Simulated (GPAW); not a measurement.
# Optical response of SnS2 (Berndtite-2T), part 2 of 2

Aim: the dielectric function of SnS2 (Berndtite-2T), and the optical constants that follow from it. The cell comes from an older database entry, whose edges can differ from later determinations, mostly by under a per cent.

GPAW 26.7.0; DFT, PBE, plane-wave PAW (GPAW data sets), scalar-relativistic, RPA, optical limit.

So far. Step 2 (Ground state): There is a gap, 1.47 eV on this mesh (points off the mesh can give less), so no carriers' term is needed.

The database entry behind the starting cell differs from later determinations by our own check (c about 0.5 % short), so it need not match the best structure at ambient conditions.

**4. Dielectric function, RPA (continued)**

Re ε against photon energy:

| photon energy (eV) | E ∥ x | E ∥ z |
| --- | --- | --- |
| 0 | 7.94 | 5.79 |
| 2 | 10.1 | 8.74 |
| 4 | 10.8 | 3.95 |
| 6 | -2.85 | 3.73 |
| 8 | -1.73 | 1.87 |
| 10 | -1.68 | 1.15 |
| 12 | -1.04 | -1.52 |
| 14 | -0.368 | -1.10 |
| 16 | -0.216 | -0.386 |
| 18 | 0.0622 | -0.152 |
| 20 | 0.294 | 0.139 |

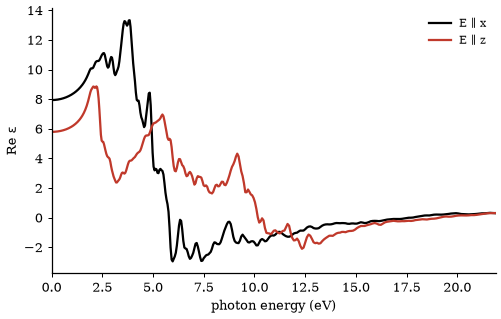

Re ε against photon energy.

The reflectivity at normal incidence has structure finer than the step of the table below, so its rows give means over 1 eV, whole bins alone (the curve runs from 0 to 21.9 eV). Peaks (eV: height): E ∥ x 5.9: 50.0, 6.8: 46.9, 7.4: 47.6, 9.2: 40.4, 10.2: 45.1, 11.8: 43.4, 13.2: 37.4; E ∥ z 2.4: 28.9, 6.0: 27.0, 10.6: 36.6, 12.4: 46.6, 13.3: 48.0, 16.2: 37.2.

The reflectivity at normal incidence by photon energy; means over each step:

| photon energy (eV) | E ∥ x (%) | E ∥ z (%) |
| --- | --- | --- |
| 1 | 23.7 | 18.3 |
| 2 | 27.2 | 24.6 |
| 3 | 29.8 | 18.8 |
| 4 | 37.2 | 12.1 |
| 5 | 39.3 | 19.7 |
| 6 | 44.4 | 24.5 |
| 7 | 45.0 | 22.3 |
| 8 | 42.0 | 19.5 |
| 9 | 34.7 | 20.7 |
| 10 | 40.9 | 31.1 |
| 11 | 38.6 | 34.6 |
| 12 | 40.6 | 37.8 |
| 13 | 34.2 | 42.7 |
| 14 | 28.6 | 42.9 |
| 15 | 30.0 | 41.1 |
| 16 | 28.6 | 33.6 |
| 17 | 24.4 | 28.2 |
| 18 | 18.8 | 28.3 |
| 19 | 12.2 | 24.7 |
| 20 | 9.60 | 16.7 |
| 21 | 9.65 | 12.3 |

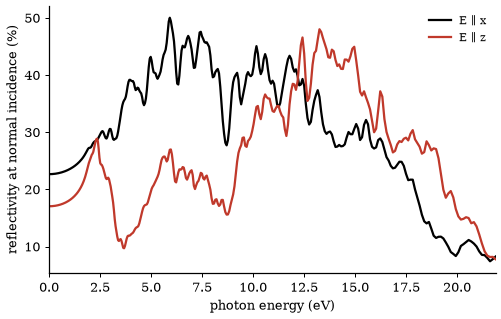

Reflectivity at normal incidence, plotted against photon energy.

The Im ε, E ∥ x has structure finer than the step of the table below, so its rows give means over 1 eV, whole bins alone (the curve runs from 0 to 21.9 eV). Peaks (eV: height): without local fields 4.1: 14.4, 4.9: 16.5, 5.6: 15.1, 8.8: 6.15; with local fields 4.1: 11.5, 4.9: 14.1, 5.8: 12.9, 6.4: 8.91.

Values under the direct gap are tails of Lorentzian lines. The Im ε, E ∥ x by photon energy; means over each step:

| photon energy (eV) | without local fields | with local fields |
| --- | --- | --- |
| 1 | 0.105 | 0.0919 |
| 2 | 1.10 | 1.03 |
| 3 | 4.23 | 3.64 |
| 4 | 11.5 | 9.32 |
| 5 | 13.5 | 11.4 |
| 6 | 12.0 | 10.1 |
| 7 | 6.43 | 6.54 |
| 8 | 3.96 | 3.71 |
| 9 | 4.69 | 3.53 |
| 10 | 2.93 | 2.72 |
| 11 | 1.99 | 1.86 |
| 12 | 1.34 | 1.36 |
| 13 | 1.14 | 1.07 |
| 14 | 0.906 | 0.958 |
| 15 | 0.570 | 0.817 |
| 16 | 0.423 | 0.603 |
| 17 | 0.351 | 0.492 |
| 18 | 0.272 | 0.378 |
| 19 | 0.212 | 0.365 |
| 20 | 0.176 | 0.385 |
| 21 | 0.122 | 0.308 |

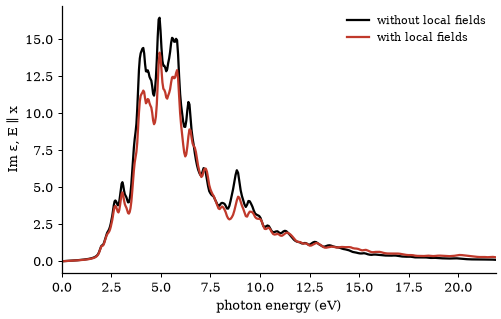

Im ε, E ∥ x, plotted against photon energy.

Refractive index n and extinction k against photon energy:

| photon energy (eV) | n, E ∥ x | k, E ∥ x | n, E ∥ z | k, E ∥ z |
| --- | --- | --- | --- | --- |
| 0 | 2.82 | 0 | 2.41 | 0 |
| 2 | 3.18 | 0.157 | 2.97 | 0.314 |
| 4 | 3.64 | 1.55 | 2.01 | 0.292 |
| 6 | 1.88 | 2.53 | 2.31 | 1.27 |
| 8 | 1.06 | 1.69 | 1.69 | 0.998 |
| 10 | 0.903 | 1.58 | 1.94 | 1.61 |
| 12 | 0.560 | 1.16 | 1.07 | 1.63 |
| 14 | 0.568 | 0.831 | 0.523 | 1.17 |
| 16 | 0.477 | 0.666 | 0.506 | 0.801 |
| 18 | 0.463 | 0.390 | 0.419 | 0.572 |
| 20 | 0.632 | 0.324 | 0.479 | 0.301 |

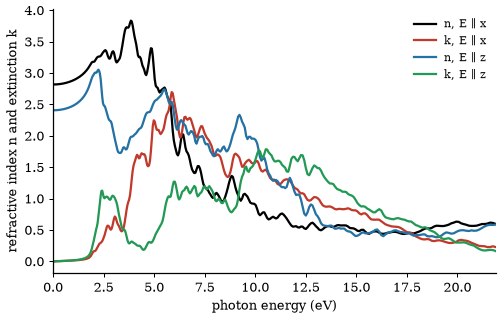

Refractive index n and extinction k, plotted against photon energy.

Optical constants at common wavelengths, from n + ik = √ε:

| wavelength (nm) | n x | k x | R (%) x | 1/α x | n z | k z | R (%) z | 1/α z |
| --- | --- | --- | --- | --- | --- | --- | --- | --- |
| 1064 | 2.91 | 0.018 | 23.9 | 4.6 µm | 2.51 | 0.023 | 18.6 | 3.7 µm |
| 633 | 3.18 | 0.140 | 27.3 | 361 nm | 2.95 | 0.259 | 24.7 | 195 nm |
| 532 | 3.27 | 0.290 | 28.6 | 146 nm | 2.96 | 0.973 | 28.8 | 43 nm |
| 450 | 3.24 | 0.559 | 29.2 | 64 nm | 2.27 | 1.000 | 22.3 | 36 nm |
| 405 | 3.25 | 0.713 | 30.0 | 45 nm | 1.94 | 1.004 | 19.6 | 32 nm |
| 365 | 3.38 | 0.481 | 30.4 | 60 nm | 1.75 | 0.553 | 11.1 | 53 nm |
| 248 | 3.01 | 2.240 | 42.9 | 8.8 nm | 2.54 | 0.372 | 19.8 | 53 nm |

Below the direct gap, k and the depth come from the tails of the Lorentzian lines, not from transitions.

Rows near the edge hang on the gap, which this functional as a rule makes too small, and phonon-assisted absorption is left out.

At 1064 nm the birefringence n(z) − n(x) is -0.398: the crystal is uniaxial negative at this level.

**5. Outcome**

```yaml
electronic_dielectric_constant_eps_infinity_mean_over_x_y_and_z_by_symmetry_where_fewer_were_run_rpa: 7.23
main_peak_of_im_epsilon_first_axis: 4.94 eV
```

What this shows: At this level (PBE, RPA) SnS2 has a mean ε∞ = 7.23 and n = 2.86 at 1550 nm (E ∥ x), and Im ε peaks at 4.9 eV (E ∥ x). On the mesh the gap is 1.44 eV and the least direct gap 1.97 eV, so on this mesh the band edges lie at different points. Local fields change the static value along x from 8.97 to 7.94 (-11 %). Distinct maxima of Im ε, read by a parabola through the highest points, lie at 4.11 eV (12), 4.94 eV (14), 5.80 eV (13) and 6.46 eV (9.0) for E ∥ x. The static values by axis are 7.94 (x), 5.79 (z). At 1064 nm the birefringence n(z) − n(x) is -0.398: the crystal is uniaxial negative at this level. Excitons and phonon-assisted transitions are missing; PBE gaps are as a rule too small, which pulls the onset down and ε∞ up. Spin-orbit coupling is left out although heavy atoms are present. The sum runs over mesh points, so small or evenly spaced maxima can still be ripples of the mesh. The mesh misses the corner K of the hexagonal zone, so gaps read from it can be too wide where band edges lie there.

Run times and hardware (GPAW, PBE, SnS2, 3 atoms, cutoff 500 eV), all on 1 thread of Arm Neoverse N1, shared host:

| run | k-mesh | local-field cutoff | wall time |
| --- | --- | --- | --- |
| SCF | 7×7×4 | – | 18 s |
| states at fixed density | 10×10×6 | – | 3.1 min |
| dielectric function | 10×10×6 | 60 eV | 30 s |

Each time is that of one step. Some steps read the files of earlier runs, which need not all be listed here.

[Machine, clock and banner lines and Python warnings are left out of the logs.]

[Logs are printed without paths, hosts, clocks, repeated set-up lines and the standing remarks that a program may print on its own settings, such as how far it seeks lower states.]

[Hosts, paths, dates, database ids (printed as entryN), source tags and the programs' standing remarks are cut or masked in the printed files.]
